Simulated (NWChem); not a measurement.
**Run report: CH₃Br, NMR shielding calculation (part 1 of 4)**

- system: CH₃Br
- method: BPW91/3-21G, RKS, ZORA, SMD solvent water (NWChem 7.3.0)

The geometry comes from this level: PBE0-D4/def2-TZVP.

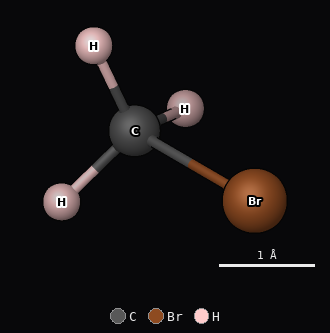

Fig. 1: The input geometry (ball-and-stick view, seen at a tilt).

### Input
```
echo
start job
title "CH3Br"
memory total 2200 mb

geometry units angstroms noautosym nocenter noautoz
  C       -0.106300       0.123600       0.088400
  Br       1.001100      -1.164400      -0.833200
  H        0.516500       0.973700       0.351300
  H       -0.506300      -0.354100       0.978000
  H       -0.905000       0.421200      -0.584500
end

basis spherical bse
  C library 3-21G
  Br library 3-21G
  H library 3-21G
end

relativistic
  zora on
end

cosmo
  do_cosmo_smd true
  solvent water
end

dft
  xc becke88 perdew91
  grid fine
  convergence energy 1e-06 damp 20 ncydp 5
  maxiter 50
end

property
  shielding
end

task dft property
```

Hardware: 1 thread of Intel Xeon (Granite Rapids), 128 GiB of memory available, shared host.

Run as:
```bash
nwchem job.nw > job.out
```

### Log
```
============================== echo of input deck ==============================
echo
start job
title "CH3Br"
memory total 2200 mb

geometry units angstroms noautosym nocenter noautoz
  C       -0.106300       0.123600       0.088400
  Br       1.001100      -1.164400      -0.833200
  H        0.516500       0.973700       0.351300
  H       -0.506300      -0.354100       0.978000
  H       -0.905000       0.421200      -0.584500
end

basis spherical bse
  C library 3-21G
  Br library 3-21G
  H library 3-21G
end

relativistic
  zora on
end

cosmo
  do_cosmo_smd true
  solvent water
end

dft
  xc becke88 perdew91
  grid fine
  convergence energy 1e-06 damp 20 ncydp 5
  maxiter 50
end

property
  shielding
end

task dft property
================================================================================

             Northwest Computational Chemistry Package (NWChem) 7.3.0
             --------------------------------------------------------

           Job information
           ---------------

    nwchem branch   = 7.3.0
    use scalapack   = T
    input           = job.nw
    prefix          = job.
    data base       = ./job.db
    status          = startup
    nproc           =        1

           Memory information
           ------------------

    heap     =     72089594 doubles =      550.0 Mbytes
    stack    =     72089599 doubles =      550.0 Mbytes
    global   =    144179200 doubles =     1100.0 Mbytes (distinct from heap & stack)
    total    =    288358393 doubles =     2200.0 Mbytes
    verify   = yes
    hardfail = no

           Directory information
           ---------------------

  0 permanent = .
  0 scratch   = .

                                NWChem Input Module
                                -------------------

                                       CH3Br
                                       -----

 Scaling coordinates for geometry "geometry" by  1.889725989
 (inverse scale =  0.529177249)

                             Geometry "geometry" -> ""
                             -------------------------

 Output coordinates in angstroms (scale by  1.889725989 to convert to a.u.)

  No.       Tag          Charge          X              Y              Z
 ---- ---------------- ---------- -------------- -------------- --------------
    1 C                    6.0000    -0.10630000     0.12360000     0.08840000
    2 Br                  35.0000     1.00110000    -1.16440000    -0.83320000
    3 H                    1.0000     0.51650000     0.97370000     0.35130000
    4 H                    1.0000    -0.50630000    -0.35410000     0.97800000
    5 H                    1.0000    -0.90500000     0.42120000    -0.58450000

      Atomic Mass
      -----------

      C                 12.000000
      Br                79.916500
      H                  1.007825

 Effective nuclear repulsion energy (a.u.)      89.4597496936

            Nuclear Dipole moment (a.u.)
            ----------------------------
        X                 Y               Z
 ---------------- ---------------- ----------------
    63.3169700008   -73.6456453365   -52.6984106983

            XYZ format geometry
            -------------------
     5
 geometry
 C                    -0.10630000     0.12360000     0.08840000
 Br                    1.00110000    -1.16440000    -0.83320000
 H                     0.51650000     0.97370000     0.35130000
 H                    -0.50630000    -0.35410000     0.97800000
 H                    -0.90500000     0.42120000    -0.58450000

 ==============================================================================
                                internuclear distances
 ------------------------------------------------------------------------------
       center one      |      center two      | atomic units |  angstroms
 ------------------------------------------------------------------------------
    2 Br               |   1 C                |     3.65193  |     1.93252
    3 H                |   1 C                |     2.05248  |     1.08612
    4 H                |   1 C                |     2.05241  |     1.08609
    5 H                |   1 C                |     2.05214  |     1.08595
 ------------------------------------------------------------------------------
                         number of included internuclear distances:          4
 ==============================================================================

 ==============================================================================
                                 internuclear angles
 ------------------------------------------------------------------------------
        center 1       |       center 2       |       center 3       |  degrees
 ------------------------------------------------------------------------------
    2 Br               |   1 C                |   3 H                |   107.97
    2 Br               |   1 C                |   4 H                |   107.97
    2 Br               |   1 C                |   5 H                |   107.98
    3 H                |   1 C                |   4 H                |   110.93
    3 H                |   1 C                |   5 H                |   110.93
    4 H                |   1 C                |   5 H                |   110.93
 ------------------------------------------------------------------------------
                            number of included internuclear angles:          6
 ==============================================================================

                      Basis "ao basis" -> "" (spherical)
                      -----
  [basis functions not shown]

 Summary of "ao basis" -> "" (spherical)
 ------------------------------------------------------------------------------
       Tag                 Description            Shells   Functions and Types
 ---------------- ------------------------------  ------  ---------------------
 C                           3-21G                   5        9   3s2p
 Br                          3-21G                  10       22   5s4p1d
 H                           3-21G                   2        2   2s

  perdew91 is a nonlocal functional; adding pw91lda local functional.
                              NWChem Property Module
                              ----------------------

                                       CH3Br

  itol2e modified to match energy
  convergence criterion.

                                 NWChem DFT Module
                                 -----------------

                                       CH3Br

 Summary of "ao basis" -> "ao basis" (spherical)
 ------------------------------------------------------------------------------
       Tag                 Description            Shells   Functions and Types
 ---------------- ------------------------------  ------  ---------------------
 C                           3-21G                   5        9   3s2p
 Br                          3-21G                  10       22   5s4p1d
 H                           3-21G                   2        2   2s

 in cosmo_initialize ...
 calling solv_data for solv:h2o

 solvent parameters
 solvname_short: h2o
 solvname_long:  water
 dielec:       78.4000
 dielecinf:     1.7769
 aqueous SMD model solvent descriptors
 dielec:       78.4000
 sola:          0.8200

          ---------------
          -cosmo- solvent
          ---------------
 Cosmo: York-Karplus, doi: 10.1021/jp992097l
 dielectric constant -eps-     =  78.40
 screen = (eps-1)/(eps    )    =   0.98724
 surface charge correction     = lagrangian

   van der Waals surface
 --------------------------

 ---------- ATOMIC COORDINATES (A.U.) ------------ VDWR(ANG.) --
     1   -0.20087787    0.23357013    0.16705178     1.850
     2    1.89180469   -2.20039694   -1.57451969     3.060
     3    0.97604347    1.84002620    0.66386074     1.200
     4   -0.95676827   -0.66915197    1.84815202     1.200
     5   -1.71020202    0.79595259   -1.10454484     1.200
 number of segments per atom =        128
 number of   points per atom =        128
 atom (   nspa,  nppa )
 ----------------------
    1 (     35,     0 )       0
    2 (    117,     0 )       0
    3 (     40,     0 )       0
    4 (     39,     0 )       0
    5 (     40,     0 )       0
 number of -cosmo- surface points =      271
 molecular surface =    124.469 angstrom**2
 molecular volume  =    128.197 angstrom**3
 -lineq- algorithm             =   0
 -bem- low  level              =   3
 -bem- from -octahedral-
 gaussian surface charge width =   4.50000
 degree of switching           =   1.00000
 switching function tolerance  =   0.00010
 atomic radii =
 --------------
    1  6.000  1.850
    2 35.000  3.060
    3  1.000  1.200
    4  1.000  1.200
    5  1.000  1.200
 ...... end of -cosmo- initialization ......

 nat:                     5
 ixmem:                  1509
 calling mnsol_interface()
 G(SMD-CDS) energy (kcal/mol)  =     1.359
 SMD-CDS SASA (angstrom**2)    =    96.729

  Caching 1-el integrals
  itol2e modified to match energy
  convergence criterion.

            General Information
            -------------------
          SCF calculation type: DFT
          Wavefunction type:  closed shell.
          No. of atoms     :     5
          No. of electrons :    44
           Alpha electrons :    22
            Beta electrons :    22
          Charge           :     0
          Spin multiplicity:     1
          Use of symmetry is: off; symmetry adaption is: off
          Maximum number of iterations:  50
          AO basis - number of functions:    37
                     number of shells:    21
          Convergence on energy requested:  1.00D-07
          Convergence on density requested:  1.00D-05
          Convergence on gradient requested:  5.00D-04

              XC Information
              --------------
                    Becke 1988 Exchange Functional  1.000
                Perdew 1991 Correlation Functional  1.000 non-local
            Perdew 1991 LDA Correlation Functional  1.000 local

             Grid Information
             ----------------
          Grid used for XC integration:  fine
          Radial quadrature: Mura-Knowles
          Angular quadrature: Lebedev.
          Tag              B.-S. Rad. Rad. Pts. Rad. Cut. Ang. Pts.
          ---              ---------- --------- --------- ---------
          C                   0.70       70           7.0       590
          Br                  1.15      140           8.0       974
          H                   0.35       60           8.0       590
          Grid pruning is: on
          Number of quadrature shells:   390
          Spatial weights used:  Erf1

          Convergence Information
          -----------------------
          Convergence aids based upon iterative change in
          total energy or number of iterations.
          Levelshifting, if invoked, occurs when the
          HOMO/LUMO gap drops below (HL_TOL):  1.00D-02
          DIIS, if invoked, will attempt to extrapolate
          using up to (NFOCK): 10 stored Fock matrices.

                    Damping(20%)  Levelshifting(0.5)       DIIS
                  --------------- ------------------- ---------------
          dE  on:    start            ASAP                start
          dE off:    5 iters         50 iters            50 iters

      Screening Tolerance Information
      -------------------------------
          Density screening/tol_rho:  1.00D-11
          AO Gaussian exp screening on grid/accAOfunc:  16
          CD Gaussian exp screening on grid/accCDfunc:  20
          XC Gaussian exp screening on grid/accXCfunc:  20
          Schwarz screening/accCoul:  1.00D-08

 dft: using ZORA

      Superposition of Atomic Density Guess
      -------------------------------------

 Sum of atomic energies:       -2598.99490768
          Performing ZORA calculations
          ----------------------------

 Read atomic ZORA corrections from ./job.zora_sf

 dft_zora_read: failed to open./job.zora_sf
       Generating atomic ZORA corrections
       ----------------------------------

 In dft_scf:: zora:Knucl= F

 Grid_pts file          = ./job.gridpts.0
 Record size in doubles =  12289        No. of grid_pts per rec  =   3070
 Max. records in memory =    138        Max. recs in file   = *********

 Wrote atomic ZORA corrections to ./job.zora_sf

      Superposition of Atomic Density Guess
      -------------------------------------

 Sum of atomic energies:       -2598.99490768

      Non-variational initial energy
      ------------------------------

 Total energy =   -2599.686748
 1-e energy   =   -3799.862197
 2-e energy   =    1110.715699
 HOMO         =      -0.341207
 LUMO         =       0.068621

   Time after variat. SCF:      1.0
   Time prior to 1st pass:      1.0

           Memory utilization after 1st SCF pass:
           Heap Space remaining (MW):       36.84            36835594
          Stack Space remaining (MW):       72.09            72086452

   convergence    iter        energy       DeltaE   RMS-Dens  Diis-err    time
 ---------------- ----- ----------------- --------- --------- ---------  ------
     COSMO gas phase
 d=20,ls=0.0,diis     1  -2644.6059418096 -2.73D+03  2.61D-02  2.88D+00     1.2
 d=20,ls=0.0,diis     2  -2644.6089679887 -3.03D-03  2.41D-02  2.73D-01     1.3
 d=20,ls=0.0,diis     3  -2644.5904036649  1.86D-02  1.14D-02  2.63D-01     1.5
 d=20,ls=0.0,diis     4  -2644.6359026484 -4.55D-02  2.33D-03  1.02D-02     1.7
 d=20,ls=0.0,diis     5  -2644.6412208125 -5.32D-03  6.35D-04  4.95D-04     1.9
  Resetting Diis
 d= 0,ls=0.0,diis     6  -2644.6421648329 -9.44D-04  9.28D-05  2.05D-05     2.1
 d= 0,ls=0.0,diis     7  -2644.6423911607 -2.26D-04  1.35D-05  4.30D-08     2.3
 d= 0,ls=0.0,diis     8  -2644.6423911468  1.39D-08  8.00D-06  1.42D-07     2.4

           Memory utilization after 1st SCF pass:
           Heap Space remaining (MW):       36.83            36834474
          Stack Space remaining (MW):       72.09            72086452

   convergence    iter        energy       DeltaE   RMS-Dens  Diis-err    time
 ---------------- ----- ----------------- --------- --------- ---------  ------
     COSMO solvation phase
 d=20,ls=0.0,diis     1  -2644.6427873917 -3.96D-04  2.89D-03  6.95D-04     2.7
 d=20,ls=0.0,diis     2  -2644.6430103596 -2.23D-04  6.61D-04  2.12D-04     2.9
 d=20,ls=0.0,diis     3  -2644.6430889367 -7.86D-05  1.28D-04  4.49D-05     3.1
 d=20,ls=0.0,diis     4  -2644.6431090344 -2.01D-05  5.49D-05  1.83D-06     3.3
 d=20,ls=0.0,diis     5  -2644.6431129544 -3.92D-06  8.72D-06  5.34D-08     3.5
 d= 0,ls=0.0,diis     6  -2644.6431137344 -7.80D-07  1.49D-06  3.04D-09     3.8
 d= 0,ls=0.0,diis     7  -2644.6431139287 -1.94D-07  1.06D-07  6.84D-12     4.0
 d= 0,ls=0.0,diis     8  -2644.6431139287 -2.27D-12  2.78D-09  6.79D-15     4.2

      Commencing ZORA Property Calculations
      -------------------------------------
```

Timing: the NWChem run behind this (5 atoms in its input) took 19 s on one thread of Intel Xeon 6975P-C (Granite Rapids). The machine was shared, so the time is rough.
